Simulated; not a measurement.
**Run report: CdHgS2, geometry relaxation**

- system: CdHgS2 (P-4m2, 4 atoms in the cell)
- method: DFT PBE, scalar-relativistic, plane waves, PAW, no spin polarisation

The structure was made by a generator, so it may or may not be a known phase. Figures and captions count atoms from 1; the log counts them from 0 in places.

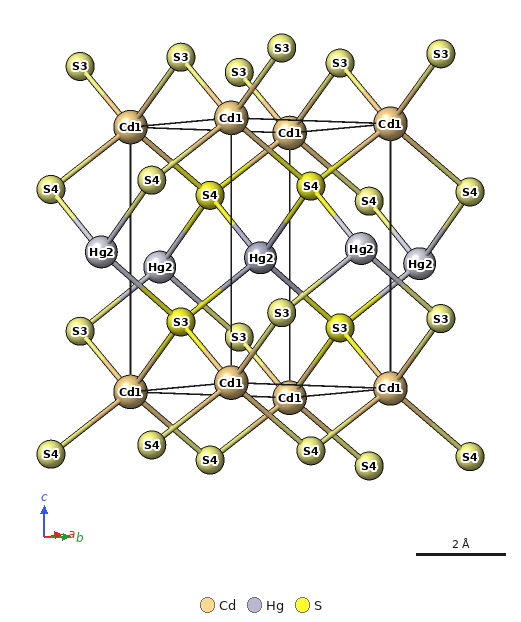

The structure as given in the input (ball-and-stick view of the cell of the calculation, seen at an oblique angle; neighbours outside the cell are drawn fainter; atoms are numbered from 1 in the order of the input).

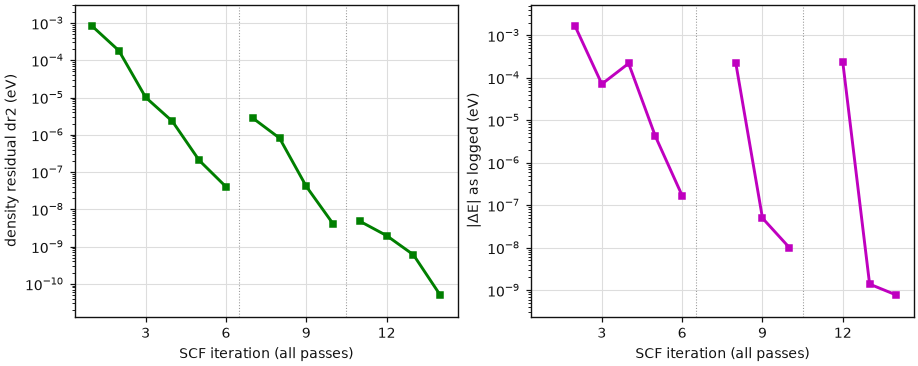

Convergence of the self-consistent field: density residual dr2 and size of the energy change against the SCF iteration. The dotted lines part the SCF passes of the relaxation: geometry steps, rejected trials and re-solves on a re-selected basis. The passes take 6, 4 and 4 iterations.

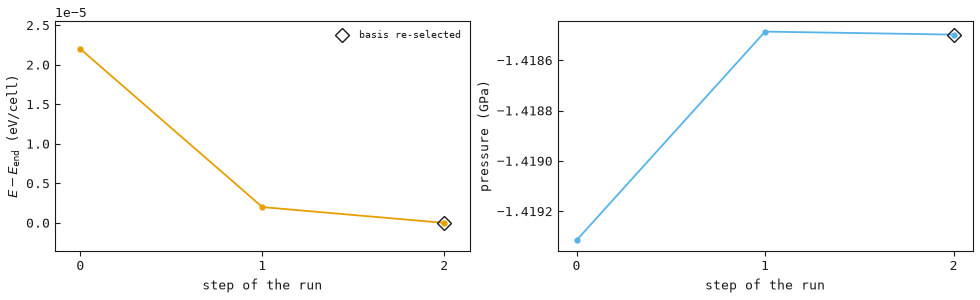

Progress of the relaxation, step by step (the first geometry is step 0 here and step 1 in the log). The energy falls by next to nothing (0.0 meV per cell of the calculation) in 1 geometry step. The largest force component goes from 0.011 to 0.0032 eV/Å. The pressure goes from −1.42 to −1.42 GPa. No atom moves by more than 0.005 Å relative to the cell. The space group stays P-4m2 (No. 115). A last SCF at the same geometry on a re-selected plane-wave basis shifts the energy by next to nothing (0.0 meV per cell of the calculation).

The input and output of the run follow.

### Input
```yaml
crystal:
  lattice:
    - [4.2610555744, 0.0, 0.0]
    - [0.0, 4.2610555744, 0.0]
    - [0.0, 0.0, 5.9991866611]
  atoms:
    - { symbol: Cd, position: [0.0, 0.0, 0.0] }
    - { symbol: Hg, position: [0.5, 0.5, 0.5] }
    - { symbol: S, position: [0.5, 0.0, 0.2465115816] }
    - { symbol: S, position: [0.0, 0.5, 0.7534884184] }
basis:
  ecutwfc: 420
kpoints:
  mp_grid: { grid: [8, 8, 6] }
hamiltonian:
  xc: pbe
scf:
  occupations: { method: gaussian, width: 0.01 }
output:
  forces: true
  stress: true
  eigenvalues: true
relax:
  adjacent_minimum: "off"
  f_tol: 0.01
  max_steps: 30
  cell: { stress_tol: 0.1, fix: [volume] }
```

Launch command:
```bash
dft run input.yaml --threads 1 --pin off --max-ram 2560MiB --backend cpu --events-out ev --progress --plain --runs-dir out
```

### Log
```
Engine: dft, aarch64-unknown-linux-gnu
Pseudopotentials: kind: paw
Pseudopotential: Cd, paw, valence charge 20, recommended cutoff 420 eV (normal), Cd.paw
Pseudopotential: Hg, paw, valence charge 20, recommended cutoff 420 eV (normal), Hg.paw
Pseudopotential: S, paw, valence charge 6, recommended cutoff 420 eV (normal), S.paw
Functional definition: PBE
  parameter kappa = 0.804
  parameter beta = 0.06672455060314922
  exchange = pbe_x(kappa = kappa, mu = beta*pi^2/3)
  correlation = pbe_c(beta = beta)
Crystal: 4 atoms, lattice volume = 108.925 Å³
Basis set: ecut = 420 eV, 2125 PW (Γ), exchange–correlation on 60×60×90 points (8 copies of the dense FFT grid, shifted against one another)
Bands: 32, of which v1, the nominal top of the filled ones, is band 26 counted from 1 (25 counted from 0)
Symmetry: 8 space group operations
Space group: P-4m2 (ITA 115), of the structure as read, at distance tolerance 4.8e-5 Å
k-points: 60 of 384 (time reversal used)
Non-local potential: Cd, projectors of the file, l = 0: 3, l = 1: 2, l = 2: 2, l = 3: 1
Non-local potential: Hg, projectors of the file, l = 0: 3, l = 1: 2, l = 2: 2, l = 3: 1
Non-local potential: S, projectors of the file, l = 0: 2, l = 1: 2, l = 2: 2
PAW form: soft (Blöchl's): semilocal exchange-correlation on the pseudo side does not see the compensation charge
PAW one-centre angular grid: Cd, 590 points (default); XC on 64 Gauss nodes
PAW one-centre angular grid: Hg, 590 points (default); XC on 64 Gauss nodes
PAW one-centre angular grid: S, 110 points (default); XC on 64 Gauss nodes
Initial density: superposition of atomic densities (neutral atoms: chi_scale 0, normalization atom), corrected by the library's trained network
Initial wavefunctions: pseudopotential atomic-orbital guess
Functional: x = pbe(κ = 0.804, μ = 0.2195149727645171), c = pbe(β = 0.06672455060314922)
SCF iter   1: F=—  HF=-23873.610009 eV  |F-HF|=—  |Δ(HF+E_count)|=         —  Δρ=7.54e-4  dr2=8.25e-4  ethr=1.77e-3  ⟨swp⟩=6.3  Hψ=7982  notcnv=0
preconditioner: auto → Resta (q_TF=auto, 2.412 Å⁻¹)  ε∞=4.9  [insulator: Δε(μ)=0.165 eV  Ē_g=10.839 eV  σ=0.010 eV  W_gap=1.00  n_scr=28 (ndim 8)  ℏωp=21.3 eV  f_vac=0.152  D(μ)=0.00/eV (n_scr^D=0)  ε∞_Penn≈4.9]
SCF iter   2: F=—  HF=-23873.611659 eV  |F-HF|=—  |Δ(HF+E_count)|=   1.65e-3  Δρ=3.70e-4  dr2=1.81e-4  ethr=1.59e-6  ⟨swp⟩=3.4  Hψ=4822  notcnv=0  defer=117
SCF iter   3: F=—  HF=-23873.611730 eV  |F-HF|=—  |Δ(HF+E_count)|=   7.13e-5  Δρ=1.18e-4  dr2=1.01e-5  ethr=3.49e-7  ⟨swp⟩=2.0  Hψ=3111  notcnv=0  defer=117
SCF iter   4: F=—  HF=-23873.611948 eV  |F-HF|=—  |Δ(HF+E_count)|=   2.18e-4  Δρ=5.27e-5  dr2=2.29e-6  ethr=1.94e-8  ⟨swp⟩=2.0  Hψ=2735  notcnv=0  defer=117
SCF iter   5: F=—  HF=-23873.611952 eV  |F-HF|=—  |Δ(HF+E_count)|=   4.19e-6  Δρ=1.31e-5  dr2=2.06e-7  ethr=4.41e-9  ⟨swp⟩=2.0  Hψ=2880  notcnv=0  defer=117
SCF iter   6: F=-23873.611952 eV  HF=-23873.611952 eV  |F-HF|=5.63e-8  |Δ(HF+E_count)|=   1.68e-7  Δρ=5.11e-6  dr2=4.03e-8  ethr=1.92e-10  ⟨swp⟩=7.6  Hψ=8261  notcnv=0
SCF 1 converged in 6 iterations: F = -23873.611952 eV  dr2 = 4.03e-8
  greatest PAW one-centre occupation: 1.000 electrons in one spin orbital (limit 2), on the Hg atom at site 1 (counted from 0), in its partial waves of l = 0
relax step   1: F+E_penalty+E_count = -23873.61195222 eV  Δ(F+E_penalty+E_count) = +0.000e0 eV  max|allowed force component| = 1.091e-2 eV/Å  Δτ_max = 0.0000 Å  P = -1.419 GPa  Ω = 108.925 Å³  fix = [volume]  reactions: volume -1.419 GPa  (6 SCF iters, dr2 threshold 1.00e-7 eV, accepted)
Initial density: handed on by an earlier stage of this run
Initial wavefunctions: those handed on with the density
iter 1 solved again at ethr=6.74e-9 eV; its pass at ethr=3.10e-3 eV (dr2=3.51e-6 eV) is discarded
SCF iter   1: F=—  HF=-23873.611744 eV  |F-HF|=—  |Δ(HF+E_count)|=         —  Δρ=6.62e-5  dr2=2.81e-6  ethr=6.74e-9  ⟨swp⟩=3.0  Hψ=10274  notcnv=0
preconditioner: auto → Resta (q_TF=auto, 2.412 Å⁻¹)  ε∞=4.9  [insulator: Δε(μ)=0.174 eV  Ē_g=10.832 eV  σ=0.010 eV  W_gap=1.00  n_scr=28 (ndim 8)  ℏωp=21.3 eV  f_vac=0.152  D(μ)=0.00/eV (n_scr^D=0)  ε∞_Penn≈4.9]
SCF iter   2: F=—  HF=-23873.611972 eV  |F-HF|=—  |Δ(HF+E_count)|=   2.28e-4  Δρ=3.55e-5  dr2=8.15e-7  ethr=5.41e-9  ⟨swp⟩=1.5  Hψ=2472  notcnv=0
SCF iter   3: F=—  HF=-23873.611972 eV  |F-HF|=—  |Δ(HF+E_count)|=   4.96e-8  Δρ=6.16e-6  dr2=4.11e-8  ethr=1.57e-9  ⟨swp⟩=2.2  Hψ=2813  notcnv=0
SCF iter   4: F=-23873.611972 eV  HF=-23873.611972 eV  |F-HF|=2.50e-9  |Δ(HF+E_count)|=   1.01e-8  Δρ=1.84e-6  dr2=4.08e-9  ethr=1.43e-11  ⟨swp⟩=4.3  Hψ=6379  notcnv=0
SCF 2 converged in 4 iterations: F = -23873.611972 eV  dr2 = 4.08e-9
relax step   2: F+E_penalty+E_count = -23873.61197215 eV  Δ(F+E_penalty+E_count) = -1.993e-5 eV  max|allowed force component| = 3.217e-3 eV/Å  Δτ_max = 0.0019 Å  P = -1.418 GPa  Ω = 108.925 Å³  energy of the carried Pulay correction = +4.185e-17 eV  fix = [volume]  reactions: volume -1.418 GPa  (4 SCF iters, dr2 threshold 7.43e-9 eV, accepted)
Initial wavefunctions: pseudopotential atomic-orbital guess (no wavefunctions were taken with the density)
iter 1 solved again at ethr=1.23e-7 eV; its pass at ethr=3.10e-3 eV (dr2=6.39e-5 eV) is discarded
SCF iter   1: F=—  HF=-23873.611744 eV  |F-HF|=—  |Δ(HF+E_count)|=         —  Δρ=2.19e-6  dr2=4.79e-9  ethr=1.23e-7  ⟨swp⟩=3.0  Hψ=13281  notcnv=0
eigensolver tolerance schedule: the retry pair's looser diagonalisation over-reported the residual by 13334.56 of it (diagonalisation noise at 1.12 of the residual, at the tolerance the schedule requests for it); recorded, not acted on — ethr = c·dr2/N_el stays at c = 1.0e-1
SCF iter   2: F=—  HF=-23873.611974 eV  |F-HF|=—  |Δ(HF+E_count)|=   2.30e-4  Δρ=1.31e-6  dr2=1.97e-9  ethr=9.22e-12  ⟨swp⟩=3.0  Hψ=3951  notcnv=0
SCF iter   3: F=—  HF=-23873.611974 eV  |F-HF|=—  |Δ(HF+E_count)|=   1.39e-9  Δρ=6.03e-7  dr2=6.04e-10  ethr=3.79e-12  ⟨swp⟩=2.0  Hψ=2224  notcnv=0
SCF iter   4: F=-23873.611974 eV  HF=-23873.611974 eV  |F-HF|=7.28e-12  |Δ(HF+E_count)|=  7.68e-10  Δρ=2.38e-7  dr2=5.01e-11  ethr=1.00e-12  ⟨swp⟩=2.9  Hψ=6969  notcnv=0
SCF 3 converged in 4 iterations: F = -23873.611974 eV  dr2 = 5.01e-11
relax step   3: F+E_penalty+E_count = -23873.61197363 eV  Δ(F+E_penalty+E_count) = -1.481e-6 eV  max|allowed force component| = 3.214e-3 eV/Å  Δτ_max = 0.0000 Å  P = -1.418 GPa  Ω = 108.925 Å³  fix = [volume]  reactions: volume -1.418 GPa  stress off target by 9.05e-3 GPa on what of the cell is left free  SCF on the basis re-selected at this cell (its energy is not comparable with the rows above)  (4 SCF iters)
basis re-selected at this cell: Δ(F+E_penalty+E_count) = -1.481e-6 eV, ΔP = -0.000 GPa vs the last step (what re-selecting the basis moved, of the pressure what is left beyond the Pulay correction that the steps carried, after the strain that the cell walked since its last selection, with what the two solves' SCF thresholds leave and, on support functions, any second-order correction that the steps lacked; it is no measure of the basis error at this ecutwfc). This SCF's stress stands 9.05e-3 GPa from its target on what of the cell is left free (relax.cell.stress_tol is 1.00e-1 GPa) and its largest allowed force component is 3.21e-3 eV/Å (relax.f_tol is 1.00e-2 eV/Å): within both
SCF converged after 4 iterations
Free energy (F): -23873.611974 eV
Harris-Foulkes:  -23873.611974 eV  (|F-HF|=7.28e-12)
Internal energy: -23873.611974 eV  (E = F + TS)
E sigma→0 (E₀):  -23873.611974 eV
Fermi energy:    6.430812 eV
--- Per-component energies (eV) ---
  E_band       = -1051.818152
  E_kinetic    = 1317.418030
  E_local      = -7699.923604  (includes V_loc(G=0)·N_el)
  E_nonlocal   = 164.099759
  E_hartree    = 3406.363961
  E_xc         = -588.864920
  E_vxc        = -655.380369  (∫ρ·V_xc dr)
  E_paw        = -15228.351604  (= ΣΔE_a)
  E_vpaw       = -990.760708  (= ΣTr[D̂ρ^β])
  E_aug_tail   = 0.000923  (compensation charges beyond the density's cutoff)
  E_ewald      = -5244.354519
  E_smearing   = -0.000000  (= −TS)
  E_closure    = -0.000000  (closes the sum)
  Σ components = -23873.611974   (vs F -23873.611974, Δ=0.00e0)
--- Forces (eV/Å), atoms counted from 1 ---
  atom   1  Cd    -0.00000000    -0.00000000     0.00000000
  atom   2  Hg    -0.00000000    -0.00000000     0.00000000
  atom   3  S      0.00000000     0.00000000     0.00321443
  atom   4  S      0.00000000     0.00000000    -0.00321443
  max |Σ_I F_I| component: 2.05e-16 eV/Å
--- Stress (GPa, compression-positive) ---
       -1.423025       0.000000       0.000000
        0.000000      -1.423025       0.000000
        0.000000       0.000000      -1.409444
  P = ⅓ Tr σ = -1.4185 GPa (-14.185 kbar)
--- Band table (eV; the first three rows and the last of 60) ---
  k-point 0: bands = ["-107.3268", "-95.0609", "-56.1328", "-56.1310", "-56.1310", "-55.8027", "-55.7997", "-55.7997", "-5.9186", "-5.3907", "-1.2420", "-1.2420", "-1.0888", "-1.0877", "-0.9465", "0.2892", "0.2892", "0.4783", "0.6581", "0.8027", "2.2943", "4.5242", "4.5242", "6.3258", "6.3436", "6.3436", "6.5177", "9.9976", "10.0142", "12.6624", "12.6632", "12.6632"]
  k-point 1: bands = ["-107.3268", "-95.0609", "-56.1328", "-56.1310", "-56.1310", "-55.8027", "-55.7997", "-55.7997", "-5.8842", "-5.4254", "-1.2394", "-1.2394", "-1.1161", "-1.0734", "-0.9462", "0.2763", "0.2763", "0.4297", "0.6140", "0.8024", "2.5258", "4.6297", "4.6297", "5.5525", "6.2061", "6.2061", "7.3483", "9.9587", "10.1057", "12.2855", "12.8438", "12.8438"]
  k-point 2: bands = ["-107.3268", "-95.0609", "-56.1328", "-56.1310", "-56.1310", "-55.8027", "-55.7997", "-55.7997", "-5.7902", "-5.5200", "-1.2341", "-1.2341", "-1.1501", "-1.0662", "-0.9457", "0.2509", "0.2509", "0.3173", "0.5825", "0.8017", "3.0434", "4.7847", "4.9152", "4.9152", "5.8597", "5.8597", "8.2574", "9.7641", "10.3771", "11.5682", "13.3419", "13.3419"]
  k-point 59: bands = ["-107.3268", "-95.0609", "-56.1327", "-56.1312", "-56.1312", "-55.8026", "-55.8000", "-55.8000", "-5.3934", "-5.3934", "-1.1008", "-1.0972", "-0.9642", "-0.8968", "-0.8968", "0.4806", "0.5453", "0.6638", "0.9441", "0.9441", "1.9694", "2.5214", "4.2130", "4.2130", "4.3109", "4.4529", "10.1075", "11.1848", "11.7537", "11.7537", "13.2200", "13.2200"]
--- Relaxed structure (2 steps of the walk, 2 accepted, 1 SCFs on fresh bases) ---
  F+E_penalty+E_count = -23873.61197363 eV   max|allowed force component| = 3.214e-3 eV/Å   (the final SCF, on the basis selected at the relaxed cell)
  cell:  # Å, volume = 108.9248 Å³
    - [4.260205988396698, 0.0, 6.873460134437594e-34]
    - [0.0, 4.260205988396698, 0.0]
    - [9.677219560772088e-34, 0.0, 6.0015796595823065]
  atoms:
    - { symbol: Cd, position: [-5.64980293837879e-35, 0.0, 0.0] }
    - { symbol: Hg, position: [0.5, 0.5, 0.5] }
    - { symbol: S, position: [0.5, 0.0, 0.24619638620723888] }
    - { symbol: S, position: [-1.1299605876757536e-35, 0.5, 0.7538036137927611] }
```

### Trajectory as extended XYZ (Å, eV, eV/Å), 3 frames, from step=1 to step=3
```
4
Lattice="4.2611 0.0000 0.0000 0.0000 4.2611 0.0000 0.0000 0.0000 5.9992" Properties=species:S:1:pos:R:3:forces:R:3 step=1 energy=-23873.61195 pressure_GPa=-1.42
Cd    0.0000    0.0000    0.0000    0.0000   0.0000   0.0000
Hg    2.1305    2.1305    2.9996    0.0000   0.0000   0.0000
S     2.1305    0.0000    1.4789    0.0000   0.0000  -0.0109
S     0.0000    2.1305    4.5203    0.0000   0.0000   0.0109
4
Lattice="4.2602 0.0000 0.0000 0.0000 4.2602 0.0000 0.0000 0.0000 6.0016" Properties=species:S:1:pos:R:3:forces:R:3 step=2 energy=-23873.61197 pressure_GPa=-1.42
Cd    0.0000    0.0000    0.0000    0.0000   0.0000   0.0000
Hg    2.1301    2.1301    3.0008    0.0000   0.0000   0.0000
S     2.1301    0.0000    1.4776    0.0000   0.0000   0.0032
S     0.0000    2.1301    4.5240    0.0000   0.0000  -0.0032
4
Lattice="4.2602 0.0000 0.0000 0.0000 4.2602 0.0000 0.0000 0.0000 6.0016" Properties=species:S:1:pos:R:3:forces:R:3 step=3 energy=-23873.61197 pressure_GPa=-1.42
Cd    0.0000    0.0000    0.0000    0.0000   0.0000   0.0000
Hg    2.1301    2.1301    3.0008    0.0000   0.0000   0.0000
S     2.1301    0.0000    1.4776    0.0000   0.0000   0.0032
S     0.0000    2.1301    4.5240    0.0000   0.0000  -0.0032
```

### Summary

```csv
quantity,value
outcome,converged
space group (tolerance 0.01 Å),P-4m2 (115)
electrons treated,52
free energy,−23873.6120 eV
Fermi energy,6.431 eV
gap on the k-point mesh,0.17 eV
pressure,−1.42 GPa
final volume,108.92 Å³
largest force (length of the vector) at the end,0.003 eV/Å
final cell,"a = 4.260 Å, b = 4.260 Å, c = 6.002 Å, α = 90.00°, β = 90.00°, γ = 90.00°"
hardware,"1 thread of Arm Neoverse V2, 256 GiB of memory available, shared host"
wall time,55 s
peak memory,0.45 GiB
```

Spin–orbit coupling is left out, which matters for Hg.
